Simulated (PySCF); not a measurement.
**SiN⁻: basis, grid and Hamiltonian**

The method stays; parts of the set-up, such as the basis or the Hamiltonian, are changed.

The runs use PySCF 2.14.0; each script names its method and basis.

**1. Where the work starts**

SiN⁻: 2 atoms, charge -1, spin multiplicity 1.

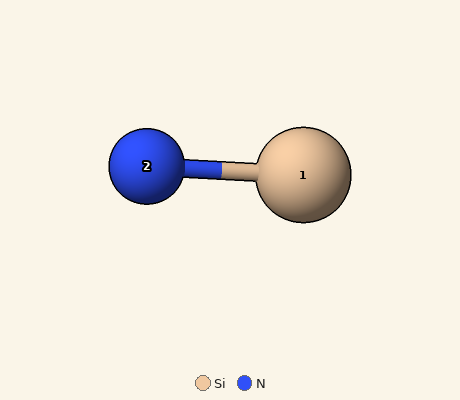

The starting geometry (silicon light orange, nitrogen blue); atoms are numbered from 1 in the order of the file.

**2. The run that the others are compared with**

input.py reads:

```python
from pyscf import gto, dft

mol = gto.M(
    atom='Si 0 0 0; N 0 0 1.683',
    basis='crenbl',
    ecp={'Si': 'crenbl', 'N': 'crenbl'},
    charge=-1,
    spin=0,
    verbose=4,
)
mf = dft.RKS(mol, xc='b3pw91')
mf.kernel()
mf.mulliken_pop()
mf.dip_moment()
print('orbital energies (hartree):', mf.mo_energy[..., max(0, mol.nelec[1]-3):mol.nelec[0]+3].round(4))
```

Started as:

```
OMP_NUM_THREADS=1 python input.py
```

The log of this run is left out.

In short: E(SCF) = -13.754489 Eh, 10 cycles.

The bond length is a typed value, not an optimised one. The dipole of an ion depends on the origin.

**3. Ano-rcc-vdzp (core potential off, X2C on)**

Variant 1 changes basis set: crenbl → ano-rcc-vdzp; core potential: on → off; spin-free X2C: off → on. The core potential changes with it: totals don't compare.

input.py reads:

```python
from pyscf import gto, dft

mol = gto.M(
    atom='Si 0 0 0; N 0 0 1.683',
    basis='ano-rcc-vdzp',
    charge=-1,
    spin=0,
    verbose=4,
)
mf = dft.RKS(mol, xc='b3pw91')
mf = mf.sfx2c1e()
mf.kernel()
mf.analyze()
print('orbital energies (hartree):', mf.mo_energy[..., max(0, mol.nelec[1]-3):mol.nelec[0]+3].round(4))
```

Started as:

```
OMP_NUM_THREADS=1 python input.py
```

Log:

```text
PySCF version 2.14.0

[INPUT] verbose = 4
[INPUT] num. atoms = 2
[INPUT] num. electrons = 22
[INPUT] charge = -1
[INPUT] spin (= nelec alpha-beta = 2S) = 0
[INPUT] symmetry False subgroup None
[INPUT] Mole.unit = angstrom
[INPUT] Symbol           X                Y                Z      unit          X                Y                Z       unit  Magmom
[INPUT]  1 Si     0.000000000000   0.000000000000   0.000000000000 AA    0.000000000000   0.000000000000   0.000000000000 Bohr   0.0
[INPUT]  2 N      0.000000000000   0.000000000000   1.683000000000 AA    0.000000000000   0.000000000000   3.180409067643 Bohr   0.0

nuclear repulsion = 30.8136462686631
number of shells = 6
number of NR pGTOs = 139
number of NR cGTOs = 32
basis = ano-rcc-vdzp
ecp = {}

******** <class 'pyscf.x2c.sfx2c1e.sfX2C1eRKS'> ********
method = sfX2C1eRKS
initial guess = minao
damping factor = 0
level_shift factor = 0
DIIS = <class 'pyscf.scf.diis.CDIIS'>
diis_start_cycle = 1
diis_space = 8
diis_damp = 0
SCF conv_tol = 1e-09
SCF conv_tol_grad = None
SCF max_cycles = 50
direct_scf = True
direct_scf_tol = 1e-13
XC library pyscf.dft.libxc version 7.0.0
    S. Lehtola, C. Steigemann, M. J.T. Oliveira, and M. A.L. Marques.,  SoftwareX 7, 1–5 (2018)
XC functionals = b3pw91
    A. D. Becke.,  J. Chem. Phys. 98, 5648 (1993)
radial grids:
    Treutler-Ahlrichs [JCP 102, 346 (1995); DOI:10.1063/1.469408] (M4) radial grids

becke partition: Becke, JCP 88, 2547 (1988); DOI:10.1063/1.454033
pruning grids: <function nwchem_prune>
grids dens level: 3
symmetrized grids: False
atomic radii adjust function: <function treutler_atomic_radii_adjust>
small_rho_cutoff = 0

******** <class 'pyscf.x2c.sfx2c1e.SpinFreeX2CHelper'> ********
approx = 1e
xuncontract = 1
Set gradient conv threshold to 3.16228e-05
Initial guess from minao.
tot grids = 33088
init E= -344.644285092156
  HOMO = -0.267541494896557  LUMO = -0.0826053337388058  gap/eV = 5.03237
cycle= 1 E= -344.540224958515  delta_E= 0.104  |g|= 0.931  |ddm|= 2.07
  HOMO = 0.214920576083253  LUMO = 0.326167498720686  gap/eV = 3.02718
cycle= 2 E= -341.460360490173  delta_E= 3.08  |g|= 2.56  |ddm|= 3.99
  HOMO = 0.0145972148792506  LUMO = 0.191454372224461  gap/eV = 4.81253
cycle= 3 E= -344.799717012743  delta_E= -3.34  |g|= 0.129  |ddm|= 3.48
  HOMO = -0.00749116389960589  LUMO = 0.166614948638484  gap/eV = 4.73767
cycle= 4 E= -344.805524302865  delta_E= -0.00581  |g|= 0.109  |ddm|= 0.441
  HOMO = -0.00383152718957511  LUMO = 0.1762898796116  gap/eV = 4.90135
cycle= 5 E= -344.808898715146  delta_E= -0.00337  |g|= 0.0597  |ddm|= 0.0978
  HOMO = -0.00733968071452109  LUMO = 0.174134710602056  gap/eV = 4.93817
cycle= 6 E= -344.809560303004  delta_E= -0.000662  |g|= 0.0366  |ddm|= 0.0259
  HOMO = -0.00891415605232807  LUMO = 0.173652231683756  gap/eV = 4.96788
cycle= 7 E= -344.809941776868  delta_E= -0.000381  |g|= 0.00218  |ddm|= 0.0352
  HOMO = -0.00926095771334211  LUMO = 0.17357426824628  gap/eV = 4.97520
cycle= 8 E= -344.809943381247  delta_E= -1.6e-06  |g|= 0.000368  |ddm|= 0.0029
  HOMO = -0.0092835826301988  LUMO = 0.173551556468917  gap/eV = 4.97520
cycle= 9 E= -344.809943417127  delta_E= -3.59e-08  |g|= 6.9e-05  |ddm|= 0.000345
  HOMO = -0.00928560124121377  LUMO = 0.173548145144157  gap/eV = 4.97516
cycle= 10 E= -344.809943418488  delta_E= -1.36e-09  |g|= 6.95e-06  |ddm|= 7.37e-05
  HOMO = -0.00928487445399587  LUMO = 0.173548771323993  gap/eV = 4.97516
cycle= 11 E= -344.809943418502  delta_E= -1.32e-11  |g|= 1.38e-07  |ddm|= 8.62e-06
  HOMO = -0.00928485832727285  LUMO = 0.17354879939809  gap/eV = 4.97516
Extra cycle  E= -344.809943418502  delta_E= -2.27e-13  |g|= 3.93e-07  |ddm|= 6.89e-07
converged SCF energy = -344.809943418502
**** SCF Summaries ****
Total Energy =                        -344.809943418501803
Nuclear Repulsion Energy =              30.813646268663103
One-electron Energy =                 -543.377711520628623
Two-electron Energy =                  167.754121833463756
Two-electron Coulomb Energy =          195.656145632747240
DFT Exchange-Correlation Energy =      -27.902023799283473
HOMO-LUMO gap [eV] =                     4.975157237813399
**** MO energy ****
MO #1   energy= -66.0131614689897  occ= 2
MO #2   energy= -14.0651999106524  occ= 2
MO #3   energy= -5.05598741556271  occ= 2
MO #4   energy= -3.38578857287233  occ= 2
MO #5   energy= -3.38578857286079  occ= 2
MO #6   energy= -3.3806866831999   occ= 2
MO #7   energy= -0.475287826580105 occ= 2
MO #8   energy= -0.15239905962941  occ= 2
MO #9   energy= -0.0126012571346363 occ= 2
MO #10  energy= -0.00928485834490623 occ= 2
MO #11  energy= -0.00928485832727285 occ= 2
MO #12  energy= 0.17354879939809   occ= 0
MO #13  energy= 0.173548799411414  occ= 0
MO #14  energy= 0.262122217662746  occ= 0
MO #15  energy= 0.356740973112218  occ= 0
MO #16  energy= 0.476316570806515  occ= 0
MO #17  energy= 0.476316570815259  occ= 0
MO #18  energy= 0.499517711201688  occ= 0
MO #19  energy= 0.499517970399821  occ= 0
MO #20  energy= 0.542672341737382  occ= 0
MO #21  energy= 0.607025462607097  occ= 0
MO #22  energy= 0.607025462613577  occ= 0
MO #23  energy= 0.780669883940307  occ= 0
MO #24  energy= 1.0141193811905    occ= 0
MO #25  energy= 1.01411938121128   occ= 0
MO #26  energy= 1.10282629566821   occ= 0
MO #27  energy= 1.44606360192128   occ= 0
MO #28  energy= 1.77062235216885   occ= 0
MO #29  energy= 1.77062274569134   occ= 0
MO #30  energy= 2.0881786994454    occ= 0
MO #31  energy= 2.0881786994635    occ= 0
MO #32  energy= 2.78030593254776   occ= 0
 ** Mulliken pop on meta-lowdin orthogonal AOs  **
 ** Mulliken pop  **
pop of  0 Si 1s           2.00000
pop of  0 Si 2s           1.99989
pop of  0 Si 3s           1.72511
pop of  0 Si 4s           0.04857
pop of  0 Si 2px          1.99991
pop of  0 Si 2py          1.99991
pop of  0 Si 2pz          1.99994
pop of  0 Si 3px          0.81488
pop of  0 Si 3py          0.81488
pop of  0 Si 3pz          0.88583
pop of  0 Si 4px          0.00447
pop of  0 Si 4py          0.00447
pop of  0 Si 4pz          0.00787
pop of  0 Si 3dxy         0.00000
pop of  0 Si 3dyz         0.01179
pop of  0 Si 3dz^2        0.00680
pop of  0 Si 3dxz         0.01179
pop of  0 Si 3dx2-y2      0.00000
pop of  1 N 1s            1.99994
pop of  1 N 2s            1.74824
pop of  1 N 3s            0.01444
pop of  1 N 2px           1.16117
pop of  1 N 2py           1.16117
pop of  1 N 2pz           1.55163
pop of  1 N 3px           0.00633
pop of  1 N 3py           0.00633
pop of  1 N 3pz           0.00603
pop of  1 N 3dxy          0.00000
pop of  1 N 3dyz          0.00145
pop of  1 N 3dz^2         0.00570
pop of  1 N 3dxz          0.00145
pop of  1 N 3dx2-y2       0.00000
 ** Mulliken atomic charges  **
charge of    0Si =     -0.33613
charge of    1N =     -0.66387
Dipole moment(X, Y, Z, Debye): -0.00000, -0.00000, -4.75600
orbital energies (hartree): [-0.0126 -0.0093 -0.0093  0.1735  0.1735  0.2621]
```

Run time: 2.4 s. Hardware: 1 thread of Arm Neoverse V1, shared host.

Outcome: E(SCF) = -344.809943 Eh, 11 cycles.

**4. Minao (core potential off)**

Variant 2 changes basis set: crenbl → minao; core potential: on → off. The core potential changes with it: totals don't compare.

input.py reads:

```python
from pyscf import gto, dft

mol = gto.M(
    atom='Si 0 0 0; N 0 0 1.683',
    basis='minao',
    charge=-1,
    spin=0,
    verbose=4,
)
mf = dft.RKS(mol, xc='b3pw91')
mf.kernel()
mf.analyze()
print('orbital energies (hartree):', mf.mo_energy[..., max(0, mol.nelec[1]-3):mol.nelec[0]+3].round(4))
```

Started as:

```
OMP_NUM_THREADS=1 python input.py
```

Log:

```text
[... 14 set-up lines left out, the same as in an earlier log ...]
number of shells = 4
number of NR pGTOs = 67
number of NR cGTOs = 14
basis = minao
[... 2 set-up lines left out, the same as in an earlier log ...]
******** <class 'pyscf.dft.rks.RKS'> ********
method = RKS
[... 28 set-up lines left out, the same as in an earlier log ...]
init E= -344.006638291279
  HOMO = -0.287949989397007  LUMO = -0.102172469821862  gap/eV = 5.05526
cycle= 1 E= -343.683512871408  delta_E= 0.323  |g|= 0.914  |ddm|= 2.16
  HOMO = 0.380291156443348  LUMO = 0.584518962945013  gap/eV = 5.55732
cycle= 2 E= -341.996156137389  delta_E= 1.69  |g|= 1.52  |ddm|= 4.28
  HOMO = 0.0148593123823682  LUMO = 0.202689516952575  gap/eV = 5.11112
cycle= 3 E= -343.828733312346  delta_E= -1.83  |g|= 0.773  |ddm|= 4.12
  HOMO = -0.00662226819045914  LUMO = 0.195241581452634  gap/eV = 5.49300
cycle= 4 E= -343.777620651414  delta_E= 0.0511  |g|= 0.84  |ddm|= 0.147
  HOMO = -0.00761133929009311  LUMO = 0.1940592471815  gap/eV = 5.48774
cycle= 5 E= -343.742667901869  delta_E= 0.035  |g|= 0.878  |ddm|= 0.0758
  HOMO = -0.00266873442450988  LUMO = 0.194779428154063  gap/eV = 5.37284
cycle= 6 E= -343.787976153523  delta_E= -0.0453  |g|= 0.828  |ddm|= 0.103
  HOMO = -0.00619619692808893  LUMO = 0.193881265763009  gap/eV = 5.44439
cycle= 7 E= -343.655409500085  delta_E= 0.133  |g|= 0.955  |ddm|= 0.262
  HOMO = 0.030568379014236  LUMO = 0.216354829366819  gap/eV = 5.05551
cycle= 8 E= -344.056047734932  delta_E= -0.401  |g|= 0.273  |ddm|= 1.08
  HOMO = 0.0536923498578271  LUMO = 0.238162181352594  gap/eV = 5.01968
cycle= 9 E= -344.033177834799  delta_E= 0.0229  |g|= 0.386  |ddm|= 0.765
  HOMO = 0.0352320688356065  LUMO = 0.223855110656444  gap/eV = 5.13269
cycle= 10 E= -344.083799877196  delta_E= -0.0506  |g|= 0.0631  |ddm|= 0.373
  HOMO = 0.0317340387364632  LUMO = 0.22148437212838  gap/eV = 5.16337
cycle= 11 E= -344.085181935534  delta_E= -0.00138  |g|= 0.00287  |ddm|= 0.069
  HOMO = 0.0315450105428867  LUMO = 0.221369342006784  gap/eV = 5.16538
cycle= 12 E= -344.085184798726  delta_E= -2.86e-06  |g|= 7.73e-05  |ddm|= 0.00322
  HOMO = 0.0315422987647513  LUMO = 0.221367350508555  gap/eV = 5.16540
cycle= 13 E= -344.085184800815  delta_E= -2.09e-09  |g|= 6.33e-06  |ddm|= 8.19e-05
  HOMO = 0.0315419208506375  LUMO = 0.221367121999601  gap/eV = 5.16541
cycle= 14 E= -344.085184800829  delta_E= -1.38e-11  |g|= 1.81e-07  |ddm|= 7.14e-06
  HOMO = 0.0315418688217661  LUMO = 0.221367085436366  gap/eV = 5.16541
Extra cycle  E= -344.085184800829  delta_E= 5.68e-14  |g|= 7.97e-07  |ddm|= 1.12e-06
converged SCF energy = -344.085184800829
**** SCF Summaries ****
Total Energy =                        -344.085184800829040
Nuclear Repulsion Energy =              30.813646268663103
One-electron Energy =                 -543.020791819557417
Two-electron Energy =                  168.121960750065284
Two-electron Coulomb Energy =          196.053374533946851
DFT Exchange-Correlation Energy =      -27.931413783881570
HOMO-LUMO gap [eV] =                     5.165407245630004
**** MO energy ****
MO #1   energy= -65.8061799143041  occ= 2
MO #2   energy= -13.9735914279866  occ= 2
MO #3   energy= -4.9970829945687   occ= 2
MO #4   energy= -3.34905340105153  occ= 2
MO #5   energy= -3.34905340105152  occ= 2
MO #6   energy= -3.34762357137342  occ= 2
MO #7   energy= -0.48124980383128  occ= 2
MO #8   energy= -0.120223564160546 occ= 2
MO #9   energy= 0.000767025017999355 occ= 2
MO #10  energy= 0.000767025018000971 occ= 2
MO #11  energy= 0.0315418688217661 occ= 2
MO #12  energy= 0.221367085436366  occ= 0
MO #13  energy= 0.221367085436375  occ= 0
MO #14  energy= 0.42945496116115   occ= 0
 ** Mulliken pop on meta-lowdin orthogonal AOs  **
 ** Mulliken pop  **
pop of  0 Si 1s           2.00000
pop of  0 Si 2s           2.00000
pop of  0 Si 3s           1.75512
pop of  0 Si 2px          1.99996
pop of  0 Si 2py          1.99996
pop of  0 Si 2pz          1.99998
pop of  0 Si 3px          0.90199
pop of  0 Si 3py          0.90199
pop of  0 Si 3pz          0.92026
pop of  1 N 1s            1.99999
pop of  1 N 2s            1.75904
pop of  1 N 2px           1.09806
pop of  1 N 2py           1.09806
pop of  1 N 2pz           1.56560
 ** Mulliken atomic charges  **
charge of    0Si =     -0.47926
charge of    1N =     -0.52074

WARN: System has nonzero charge -1; the dipole moment is origin-dependent.
Location of origin: [0. 0. 0.]

Dipole moment(X, Y, Z, Debye):  0.00000,  0.00000, -3.16532
orbital energies (hartree): [0.0008 0.0008 0.0315 0.2214 0.2214 0.4295]
```

It took 1.5 s on 1 thread of Arm Neoverse V1, shared host.

This run: E(SCF) = -344.085185 Eh, 14 cycles.

(Part 1 of 2 ends here.)
